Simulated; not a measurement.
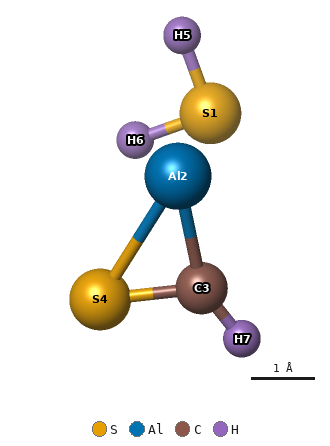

Fig. 1: The structure as given in the input (ball-and-stick view, seen at an oblique angle; atoms are numbered from 1 in the order of the input). Sticks mark near contacts.

Run report: CH3AlS2, single-point calculation

- system: CH3AlS2
- method: RKS PBE0-D4/def2-TZVPP

The geometry comes from this level: PBE0-D4/def2-TZVP.

**Output**
```
Functional definition: PBE0
  name "PBE0"
  cite "Adamo & Barone, J. Chem. Phys. 110, 6158 (1999) doi:10.1063/1.478522"
  cite "Perdew, Burke & Ernzerhof, Phys. Rev. Lett. 77, 3865 (1996) doi:10.1103/PhysRevLett.77.3865"
  parent pbe
  parameter a = 0.25
  parameter kappa = 0.804
  parameter beta = 0.06672455060314922
  exchange = (1 - a)*pbe_x(kappa = kappa, mu = beta*pi^2/3) + a*exact_x
  correlation = pbe_c(beta = beta)
1287 factors; their error is unknown
mean field evaluation 1: about -29335.6770 eV, gradient 4.8e1 eV
mean field evaluation 2: about -29323.1161 eV, gradient 7.7e1 eV
mean field evaluation 4: about -29341.2707 eV, gradient 5.7e0 eV
mean field evaluation 8: about -29341.3628 eV, gradient 9.4e-2 eV
mean field evaluation 16: about -29341.3901 eV, gradient 1.9e-4 eV
mean field -29341.39007297 eV, -1078.2761968731 hartree, gradient 5.3e-5 eV, S^2 0.000000; 0 other end points of the search recorded, 0 dependent functions left out
reference -29341.39010126 eV, -1078.2761979127 hartree; 27, 27 occupied and 172, 172 virtual orbitals, 1287 factors
Total energy: -29341.56801363 eV, -1078.2827360717 hartree
```

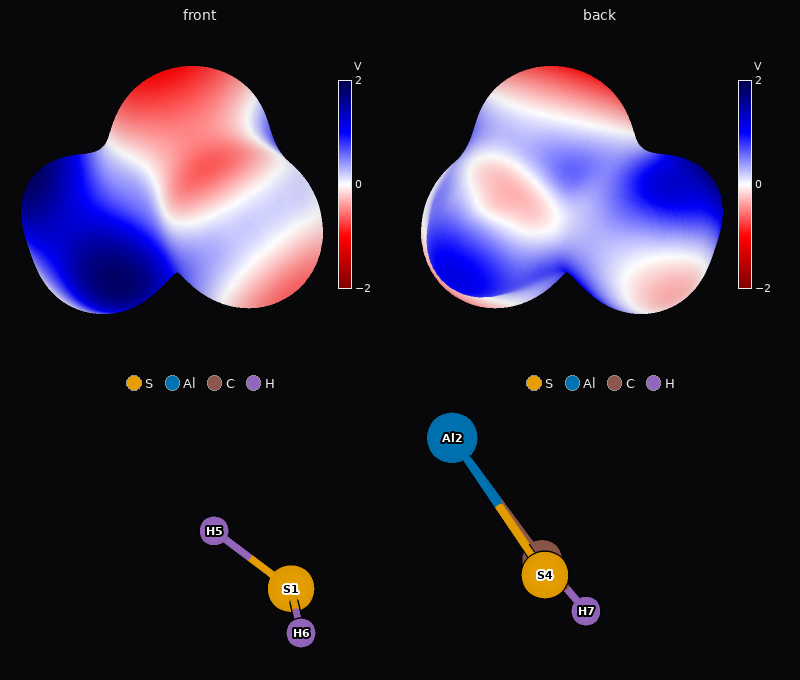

Fig. 2: The electrostatic potential painted on the density surface at 0.002 e/bohr³, seen face on and from behind; red is negative and blue positive. The bare structure is drawn below in the same view.

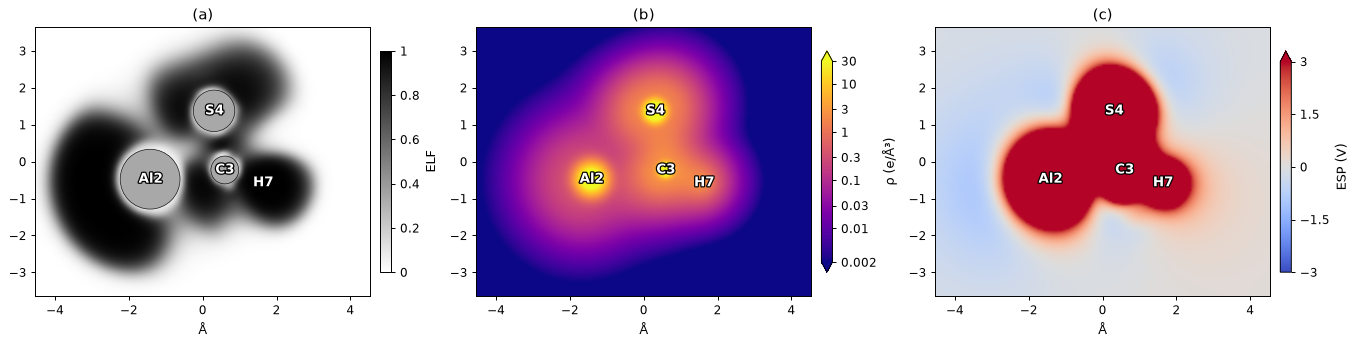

Fig. 3: (a) electron localisation function; (b) electron density; (c) molecular electrostatic potential on the plane of atoms Al2, C3 and H7. Grey discs, where drawn, cover atomic cores. Atoms in the plane: Al, C, S and H. C–S (1.63 Å): ρ at the midpoint is about 1.6 e/Å³; the ELF peaks at about 0.95 between the atoms, which marks localised, shared-pair bonding. C–Al (2.04 Å): ρ at the midpoint is about 0.56 e/Å³; the ELF peaks at about 0.95 in the valence shell of C, 0.7 Å from its nucleus, and is about 0.75 at the midpoint.

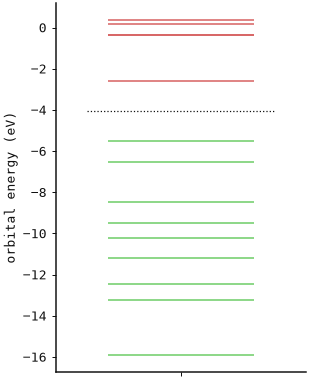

Fig. 4: Orbital energies near the frontier; the dotted line parts filled from empty levels, and levels within 0.02 eV of each other stand side by side. Highest filled −5.53 eV, lowest empty −2.60 eV, 2.93 eV apart.

The run was set up as follows.

**Input file**
```yaml
crystal:
  periodic: [false, false, false]
  atoms:
    - {symbol: S, position_ang: [-2.554879, -0.063089, 0.175765]}
    - {symbol: Al, position_ang: [-0.010858, -0.126994, -1.407389]}
    - {symbol: C, position_ang: [0.786098, -0.344724, 0.456577]}
    - {symbol: S, position_ang: [1.083147, 1.260994, 0.415046]}
    - {symbol: H, position_ang: [-3.326647, 0.355434, -0.839421]}
    - {symbol: H, position_ang: [-2.313458, 1.190577, 0.590960]}
    - {symbol: H, position_ang: [1.109843, -0.916419, 1.329341]}
basis:
  gaussian: {orbitals: def2-TZVPP}
hamiltonian: {xc: pbe0, dispersion: d4}
output: {orbitals: {seedname: orbitals}}
```

Run as:
```bash
dft run in.yaml --threads 2 --pin off --events-out ev --progress --plain --max-ram 4352MiB
```

**Results in brief**

| quantity | value |
| --- | --- |
| outcome | converged |
| total energy | −29341.5680 eV |
| mean-field energy | −29341.3901 eV |
| dispersion energy | −0.1779 eV |
| SCF solution under orbital rotations | stable |
| HOMO | −5.53 eV |
| LUMO | −2.60 eV |
| hardware | 2 threads of AMD EPYC, 23 GiB of memory available, shared host |
| wall time | 3.3 s (CPU time 6.2 s) |
| peak memory | 0.47 GiB |
